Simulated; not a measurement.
# Single-point calculation, with input and output: MgO$_{2}$

- system: MgO$_{2}$ (P-1, 6 atoms in the cell)
- method: DFT PBEsol, scalar-relativistic, plane waves, PAW, PAW set soft_1, no spin polarisation

The structure derives from a Materials Project entry. Figures and captions count atoms from 1; the log counts them from 0 in places.

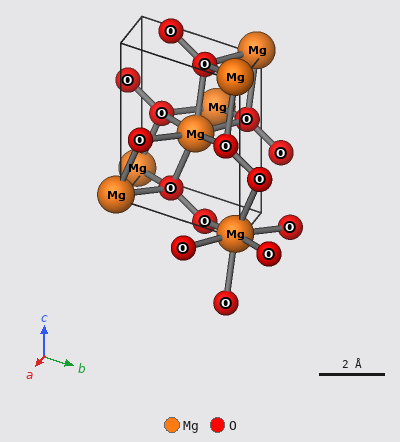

*The input geometry (ball-and-stick view of the cell of the calculation, seen slightly off an axis; bonded neighbours outside the cell are drawn too). An atom can appear more than once, as a periodic image.*

Near neighbours in the periodic cell (some may lie outside the picture): Mg has 6 O at 2.04 to 2.17 Å; O has 3 Mg at 2.04 to 2.17 Å and 1 O at 1.47 Å.

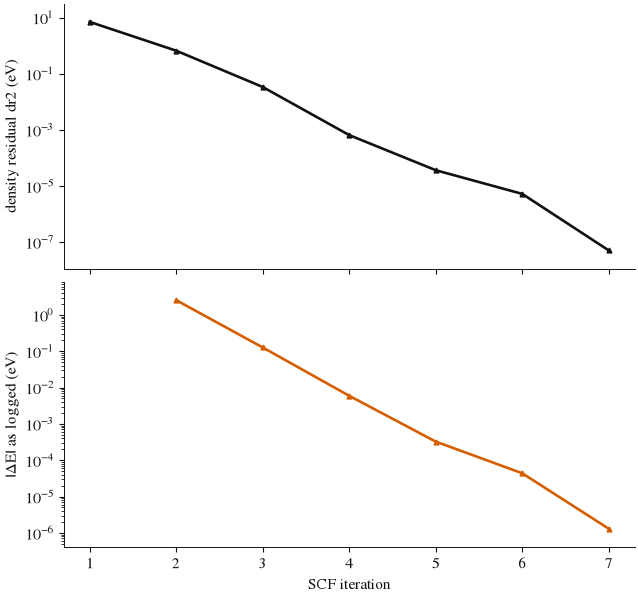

*Convergence of the self-consistent field: density residual dr2 and size of the energy change against the SCF iteration.*

The residual falls at every step.

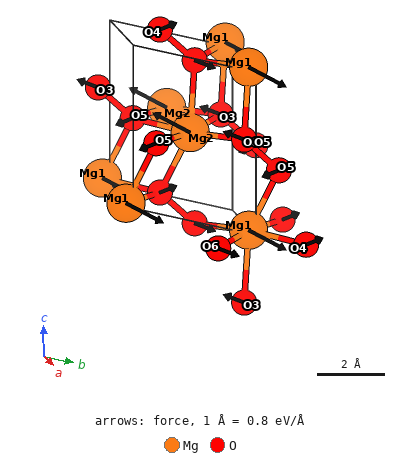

*Forces on the atoms as black arrows (ball-and-stick view of the cell of the calculation, seen slightly off an axis; bonded neighbours outside the cell are drawn too; atoms are numbered from 1 in the order of the input).*

The largest act on Mg1, Mg2 (1.07 eV/Å); O3, O6 (0.60 eV/Å); O4, O5 (0.58 eV/Å). The geometry is not a stationary point of this energy.

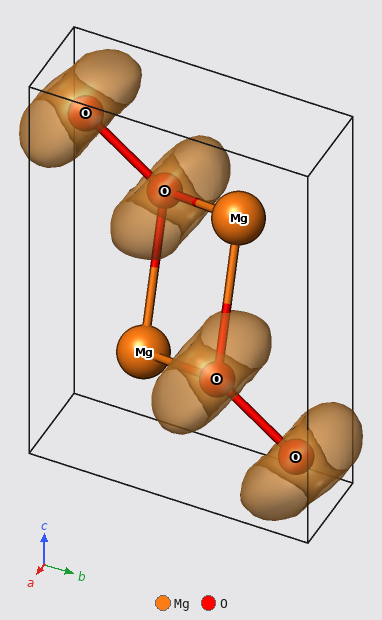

*Isosurface of the electron localisation function at 0.75 (orange), seen slightly off an axis. Only the valence region is drawn (cores and ρ < 0.01 e/Å³ removed). Sticks mark near contacts. The outline is the cell set on symmetry axes.*

Profiles from the grid: O–O (1.47 Å): the ELF peaks at about 0.70 between the atoms. Mg–O (2.04 Å): the ELF is about 0.40 at the midpoint. The fields are those of the smooth PAW valence density.

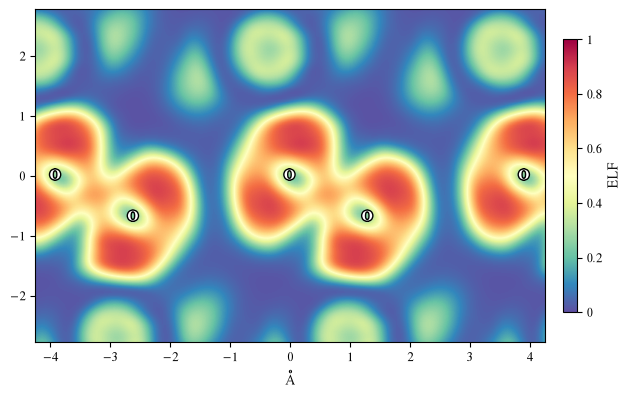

*ELF on the (100) plane of the conventional cell.*

O–O (1.47 Å): the ELF peaks at about 0.70 between the atoms.

The input that produced these results follows, with the program's output.

### Input file
```yaml
crystal:
  lattice:
    - [-1.5839843869, 2.7435414365, 0.0]
    - [1.5839843869, 0.9145138122, 3.4568788297]
    - [3.1679687738, 1.8290276243, -3.4568788297]
  atoms:
    - { symbol: Mg, position: [-0.0580813806, -0.0486704083, 0.0134488228] }
    - { symbol: Mg, position: [0.5580813806, 0.5486704083, 0.4865511772] }
    - { symbol: O, position: [0.0554745126, 0.8931270728, 0.5776499408] }
    - { symbol: O, position: [0.4445254874, 0.3236090776, 0.063981984] }
    - { symbol: O, position: [0.0554745126, 0.1763909224, 0.436018016] }
    - { symbol: O, position: [0.4445254874, 0.6068729272, 0.9223500592] }
basis:
  ecutwfc: 520.0
kpoints:
  mp_grid: { grid: [8, 8, 6] }
hamiltonian:
  xc: pbesol
  pseudopotentials: { kind: paw, paw: { folder: soft_1 } }
scf:
  occupations: { method: gaussian, width: 0.05 }
output:
  forces: true
  stress: true
  eigenvalues: true
  write_density: true
  write_potential: true
  elf: true
  volumetric_format: npy
```

Run as:
```bash
dft run input.yaml --threads 2 --pin off --max-ram 4096MiB --backend cpu --events-out ev --progress --plain --runs-dir out
```

### Output
```
Warning: [file] the record states the generating functional pbe (its physics header spells it `PBE`), which answers neither for hamiltonian.xc's functional nor for the pbesol family's — results may be inconsistent (PPs are generated against a specific XC)
Warning: [file] the record states the generating functional pbe (its physics header spells it `PBE`), which answers neither for hamiltonian.xc's functional nor for the pbesol family's — results may be inconsistent (PPs are generated against a specific XC)
Engine: dft, aarch64-unknown-linux-gnu
Pseudopotentials: kind: paw
Pseudopotential: Mg, paw, valence charge 10, recommended cutoff 420 eV (normal), [file]
Pseudopotential: O, paw, valence charge 6, recommended cutoff 420 eV (normal), [file]
Functional definition: PBEsol
  exchange = pbesol_x
  correlation = pbesol_c
Crystal: 6 atoms, lattice volume = 60.091 Å³
Basis set: ecut = 520 eV, 1625 PW (Γ), exchange–correlation on 48×60×80 points (8 copies of the dense FFT grid, shifted against one another)
Bands: 28, of which v1, the nominal top of the filled ones, is band 22 counted from 1 (21 counted from 0)
Symmetry: 2 space group operations
Space group: P-1 (ITA 2), of the structure as read, at distance tolerance 3.9e-5 Å
k-points: 196 of 384
Non-local potential: Mg, projectors of the file, l = 0: 3, l = 1: 2, l = 2: 1
Non-local potential: O, projectors of the file, l = 0: 2, l = 1: 2, l = 2: 1
PAW form: soft (Blöchl's): semilocal exchange-correlation on the pseudo side does not see the compensation charge
PAW frozen core: Mg, regenerated for the run's functional, and the local potential with it (the file was generated under x = pbe(κ = 0.804, μ = 0.2195149727645171), c = pbe(β = 0.06672455060314922))
PAW frozen core: O, regenerated for the run's functional, and the local potential with it (the file was generated under x = pbe(κ = 0.804, μ = 0.2195149727645171), c = pbe(β = 0.06672455060314922))
PAW one-centre angular grid: Mg, 110 points (default); XC on 64 Gauss nodes
PAW one-centre angular grid: O, 110 points (default); XC on 64 Gauss nodes
Initial density: superposition of atomic densities (chi_scale 0.1, normalization cell, long waves kept (reshape's long-wave potential 0.03 eV rms))
Initial wavefunctions: pseudopotential atomic-orbital guess
Functional: x = pbesol(κ = 0.804, μ = 0.12345679012345678), c = pbesol(β = 0.046)
SCF iter   1: F=—  HF=-6069.485469 eV  |F-HF|=—  |Δ(HF+E_count)|=         —  Δρ=1.36e-1  dr2=7.00e0  ethr=3.10e-3  ⟨swp⟩=6.0  Hψ=26446  notcnv=0
preconditioner: auto → none  [insulator: Δε(μ)=2.669 eV  Ē_g=14.803 eV  σ=0.050 eV  W_gap=1.00  n_scr=14 (ndim 8)  ℏωp=25.3 eV  f_vac=0.000  D(μ)=0.00/eV (n_scr^D=0)  ε∞_Penn≈3.9]
SCF iter   2: F=—  HF=-6066.948459 eV  |F-HF|=—  |Δ(HF+E_count)|=    2.54e0  Δρ=5.35e-2  dr2=6.59e-1  ethr=3.10e-3  ⟨swp⟩=3.1  Hψ=12694  notcnv=0  defer=327
SCF iter   3: F=—  HF=-6066.821729 eV  |F-HF|=—  |Δ(HF+E_count)|=   1.27e-1  Δρ=1.28e-2  dr2=3.36e-2  ethr=1.50e-3  ⟨swp⟩=3.1  Hψ=9612  notcnv=0  defer=327
SCF iter   4: F=—  HF=-6066.827650 eV  |F-HF|=—  |Δ(HF+E_count)|=   5.92e-3  Δρ=1.19e-3  dr2=6.49e-4  ethr=7.63e-5  ⟨swp⟩=2.0  Hψ=12075  notcnv=0  defer=328
SCF iter   5: F=—  HF=-6066.827975 eV  |F-HF|=—  |Δ(HF+E_count)|=   3.25e-4  Δρ=3.09e-4  dr2=3.65e-5  ethr=1.47e-6  ⟨swp⟩=2.0  Hψ=7196  notcnv=0  defer=328
SCF iter   6: F=—  HF=-6066.828019 eV  |F-HF|=—  |Δ(HF+E_count)|=   4.37e-5  Δρ=8.04e-5  dr2=5.23e-6  ethr=8.29e-8  ⟨swp⟩=2.0  Hψ=7915  notcnv=0  defer=328
SCF iter   7: F=-6066.828018 eV  HF=-6066.828018 eV  |F-HF|=2.99e-8  |Δ(HF+E_count)|=   1.30e-6  Δρ=1.24e-5  dr2=5.07e-8  ethr=2.27e-10  ⟨swp⟩=13.4  Hψ=43927  notcnv=0
SCF 1 converged in 7 iterations: F = -6066.828018 eV  dr2 = 5.07e-8
  greatest PAW one-centre occupation: 1.000 electrons in one spin orbital (limit 2), on the Mg atom at site 1 (counted from 0), in its partial waves of l = 0
SCF converged after 7 iterations
Free energy (F): -6066.828018 eV
Harris-Foulkes:  -6066.828018 eV  (|F-HF|=2.99e-8)
Internal energy: -6066.828018 eV  (E = F + TS)
E sigma→0 (E₀):  -6066.828018 eV
Fermi energy:    8.132494 eV
--- Per-component energies (eV) ---
  E_band       = -693.218014
  E_kinetic    = 814.411782
  E_local      = -4380.328629  (includes V_loc(G=0)·N_el)
  E_nonlocal   = 602.110370
  E_hartree    = 1478.045137
  E_xc         = -336.140498
  E_vxc        = -432.031088  (∫ρ·V_xc dr)
  E_paw        = -1204.677651  (= ΣΔE_a)
  E_vpaw       = -253.472479  (= ΣTr[D̂ρ^β])
  E_aug_tail   = 0.000729  (compensation charges beyond the density's cutoff)
  E_ewald      = -3040.508133
  E_core_change = 0.258876  (= ΣΔE_core)
  E_smearing   = -0.000000  (= −TS)
  E_closure    = 0.000000  (closes the sum)
  Σ components = -6066.828018   (vs F -6066.828018, Δ=0.00e0)
--- Forces (eV/Å), atoms counted from 1 ---
  atom   1  Mg    -0.05619944     0.62214296     0.86680441
  atom   2  Mg     0.05619944    -0.62214296    -0.86680441
  atom   3  O      0.00473171    -0.42291486    -0.42333569
  atom   4  O      0.16826055     0.54661227     0.07722906
  atom   5  O     -0.16826055    -0.54661227    -0.07722906
  atom   6  O     -0.00473171     0.42291486     0.42333569
  max |Σ_I F_I| component: 6.07e-18 eV/Å
--- Stress (GPa, compression-positive) ---
       -1.629904       0.751706      -0.969561
        0.751702      -1.159352      -0.155708
       -0.969567      -0.155712       1.763715
  P = ⅓ Tr σ = -0.3418 GPa (-3.418 kbar)
--- Band table (eV; the first three rows and the last of 196) ---
  k-point 0: bands = ["-66.4567", "-66.4535", "-33.4434", "-33.4304", "-33.4103", "-33.3865", "-33.3859", "-33.3769", "-14.8332", "-14.1279", "-8.3683", "-7.5870", "-1.1722", "0.6088", "1.1098", "2.3451", "3.1543", "3.4196", "4.7830", "6.0218", "6.1833", "6.6434", "10.5652", "10.9383", "12.0155", "14.6088", "16.9401", "19.0183"]
  k-point 1: bands = ["-66.4565", "-66.4537", "-33.4421", "-33.4309", "-33.4092", "-33.3889", "-33.3849", "-33.3775", "-14.7870", "-14.1758", "-8.3356", "-7.6437", "-1.0558", "0.4084", "1.3381", "2.3889", "3.1109", "3.2498", "4.7963", "5.9985", "6.1435", "6.6274", "10.6492", "11.0704", "12.1394", "14.5428", "16.9304", "18.6681"]
  k-point 2: bands = ["-66.4560", "-66.4542", "-33.4390", "-33.4324", "-33.4059", "-33.3938", "-33.3839", "-33.3788", "-14.6602", "-14.3062", "-8.2476", "-7.7791", "-0.7495", "0.0640", "1.7445", "2.4784", "2.8649", "2.9830", "4.8923", "5.7717", "6.1982", "6.5855", "10.8502", "11.2242", "12.5890", "14.2287", "17.0790", "18.1622"]
  k-point 195: bands = ["-66.4546", "-66.4528", "-33.4350", "-33.4339", "-33.4104", "-33.4099", "-33.4018", "-33.3870", "-14.1423", "-14.1329", "-8.6971", "-8.0871", "0.2345", "0.6164", "1.3655", "1.5926", "2.1762", "2.3161", "4.4480", "5.0216", "6.0654", "6.5774", "10.4264", "11.0662", "14.4267", "15.8453", "16.5439", "17.6918"]
```

### Summary

| quantity | value |
| --- | --- |
| outcome | converged |
| space group (tolerance 0.01 Å) | P-1 (2) |
| electrons treated | 44 |
| free energy | −6066.8280 eV |
| Fermi energy | 8.132 eV |
| gap on the k-point mesh | 2.31 eV |
| pressure | −0.34 GPa |
| largest force (length of the vector) | 1.068 eV/Å |
| hardware | 2 threads of Arm Neoverse N1, 98 GiB of memory available, shared host |
| wall time | 28 s (CPU time 56 s) |
| peak memory | 0.55 GiB |

### Notes

The program warns: the PAW datasets were made with another functional.
